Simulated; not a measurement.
## Run report: SiF$_{3}$ (charge −4), single-point calculation

SiF$_{3}$, charge −4, multiplicity 2, computed with UKS B3LYP5/cc-pVTZ.

Some settings of this run were made unusual or wrong on purpose. The geometry comes from this level: PBE-D4/def2-TZVPD.

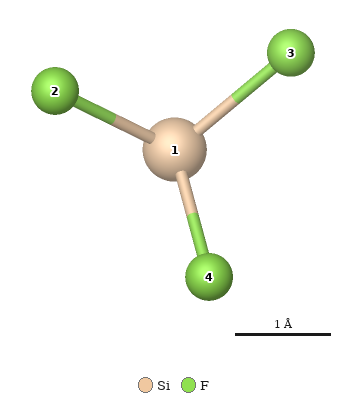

*The structure as given in the input (ball-and-stick view, seen on its broad side; atoms are numbered from 1 in the order of the input).*

Bond lengths as drawn: F–Si 1.69 Å.

### Input
```yaml
crystal:
  periodic: [false, false, false]
  atoms:
    - {symbol: Si, position_ang: [-0.004839, 0.004742, 0.636067]}
    - {symbol: F, position_ang: [1.468754, -0.031095, -0.200571]}
    - {symbol: F, position_ang: [-0.706395, 1.283682, -0.226960]}
    - {symbol: F, position_ang: [-0.757520, -1.257329, -0.208546]}
basis:
  gaussian: {orbitals: cc-pVTZ}
total_charge: -4
magnetization: {spin_polarized: true, initial_magnetization: 1}
hamiltonian: {xc: {name: B3LYP5}}
```

Run on 4 threads of Arm Neoverse V2, 23 GiB of memory available, shared host.

Launched with:
```bash
dft run in.yaml --threads 4 --pin off --events-out ev --progress --plain --max-ram 3916MiB
```

### Output
```
Functional definition: B3LYP5
  name "B3LYP5"
  cite "Stephens, Devlin, Chabalowski & Frisch, J. Phys. Chem. 98, 11623 (1994) doi:10.1021/j100096a001"
  cite "Becke, Phys. Rev. A 38, 3098 (1988) doi:10.1103/PhysRevA.38.3098"
  cite "Lee, Yang & Parr, Phys. Rev. B 37, 785 (1988) doi:10.1103/PhysRevB.37.785"
  cite "Vosko, Wilk & Nusair, Can. J. Phys. 58, 1200 (1980) doi:10.1139/p80-159"
  parameter a0 = 0.2
  parameter ax = 0.72
  parameter ac = 0.81
  exchange = (1 - a0 - ax)*slater_x + ax*b88_x + a0*exact_x
  correlation = (1 - ac)*vwn5_c + ac*lyp_c
722 factors; their error is unknown
mean field evaluation 1: about -15897.1776 eV, gradient 1.6e2 eV
mean field evaluation 2: about -15825.3303 eV, gradient 2.4e2 eV
mean field evaluation 4: about -15990.2847 eV, gradient 8.7e0 eV
mean field evaluation 8: about -15990.6227 eV, gradient 2.0e-1 eV
mean field evaluation 16: about -15990.6420 eV, gradient 3.1e-2 eV
mean field evaluation 32: about -15989.7288 eV, gradient 6.6e0 eV
mean field evaluation 64: about -15990.6286 eV, gradient 3.5e-1 eV
mean field evaluation 96: about -15990.6414 eV, gradient 4.8e-2 eV
mean field evaluation 128: about -15990.6419 eV, gradient 6.8e-2 eV
a density is far from that of the atoms, so the factors are made again for it
819 factors; integrals over basis functions are off by at most 5.4e-4 eV
mean field -15990.64321838 eV, -587.6452994281 hartree, gradient 6.0e-6 eV, S^2 0.832405; 0 other end points of the search recorded, 0 dependent functions left out
reference -15990.64341726 eV, -587.6453067367 hartree; 23, 22 occupied and 101, 102 virtual orbitals, 819 factors
Total energy: -15990.64341726 eV, -587.6453067367 hartree
```

### What the run reported

```csv
quantity,value
outcome,converged
total energy,−15990.6434 eV
⟨S²⟩,0.832
SCF solution under orbital rotations,stable
wall time,16 s (CPU time 60 s)
peak memory,0.37 GiB
```

### What went wrong

This input holds a deliberate fault: charge. The program still converged, but the numbers can't be taken as results for the intended system. ⟨S²⟩ is 0.83 against 0.75 for a pure state: the solution is spin-contaminated.
